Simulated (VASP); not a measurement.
# Electron bands of SrTiO₃, by element

Tausonite (SrTiO₃), cubic, space group Pm3̄m (No. 221), with a = 3.896 Å. A PBEsol calculation by VASP (6 × 6 × 6 k-points). The size of the dots shows how much of each state lies on each element, as shares of the weight projected on atoms.

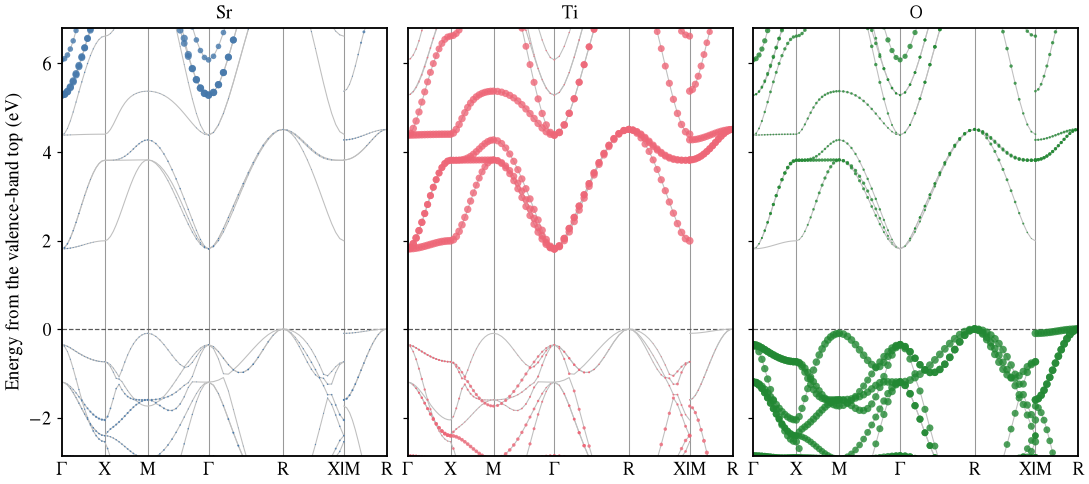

At the valence-band top, at R, nearly all of the weight lies on O. At the conduction-band bottom, at Γ, 97 % of the weight lies on Ti and 3 % on Sr. Along this path the valence-band top lies at R and the conduction-band bottom at Γ. That makes an indirect gap of 1.81 eV. Vertical transitions start at 2.17 eV, at Γ. Gaps from PBEsol tend to fall short of measured ones, often by a third or more.

Cost of the run (VASP, SCF and bands, PBEsol, SrTiO3, 5 atoms, k-mesh 6×6×6, cutoff 520 eV): 65 s of wall time on 4 MPI ranks of AMD EPYC 7R43 (Zen 3), shared host.
